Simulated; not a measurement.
# The band structure of SrCl₂

SrCl₂ in the cubic space group Fm3̄m; a = 6.800 Å. The bands below were calculated with the LDA functional (a plane-wave cutoff of 420 eV and 6 × 6 × 6 k-points). Dots are the computed points. Zero is the top of the valence band.

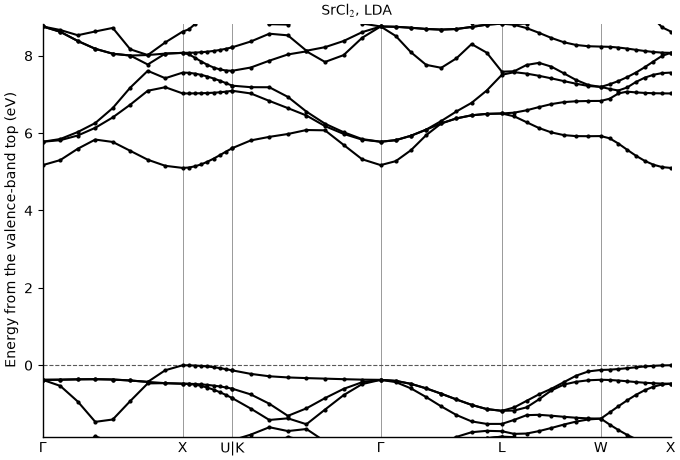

Both band edges lie at X on this path. The gap is 5.10 eV and direct on this path, to within 0.01 eV. LDA as a rule gives too small a gap, so the measured one is probably larger.

| point | highest filled (eV) | lowest empty (eV) | difference (eV) |
| --- | --- | --- | --- |
| Γ | −0.38 | 5.17 | 5.55 |
| X | 0.00 | 5.10 | 5.10 |
| U | −0.13 | 5.61 | 5.74 |
| K | −0.13 | 5.61 | 5.74 |
| L | −1.18 | 6.51 | 7.69 |
| W | −0.12 | 5.92 | 6.04 |

Measured cost of the runs behind these results (LDA, SrCl2, 3 atoms, k-mesh 6×6×6, cutoff 420 eV), all on 2 threads of Arm Neoverse N1, shared host:

| run | dense mesh | wall time |
| --- | --- | --- |
| cell relaxation | – | 4.1 s |
| SCF, dense-mesh levels and bands, from a saved state | 14×14×14 | 8 s |
